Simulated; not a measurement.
# The crystal structure of SrAl₂S₄

SrAl₂S₄, orthorhombic, space group Cccm (No. 66), with a = 5.874 Å, b = 10.211 Å and c = 10.268 Å. This is the relaxed structure, by LDA.

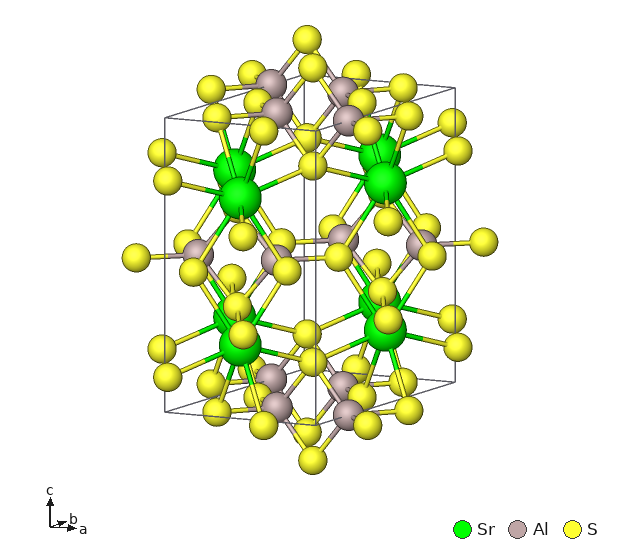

Thin lines mark the conventional cell. Atoms beyond the cell are drawn where they complete the neighbours of those inside.

## Read from the plot

1. How many S atoms surround each Sr, and how are they arranged?
2. How many S atoms surround each Al, and how are they arranged?
3. And seen from S: to which atoms is it bound?

## Answers

1. Eight S, at the corners of a square antiprism, 3.03–3.07 Å away.
2. Four S, at the corners of a distorted tetrahedron, 2.23–2.28 Å away.
3. To two Al and two Sr.

The run says nothing on whether this crystal structure is the stable one.

Run time: 1.7 min on 1 thread of Intel Xeon Platinum 8259CL at 2.50GHz (Skylake/Cascade Lake), shared host (cell relaxation, LDA, SrAl2S4, 14 atoms, k-mesh 5×5×3, cutoff 420 eV).
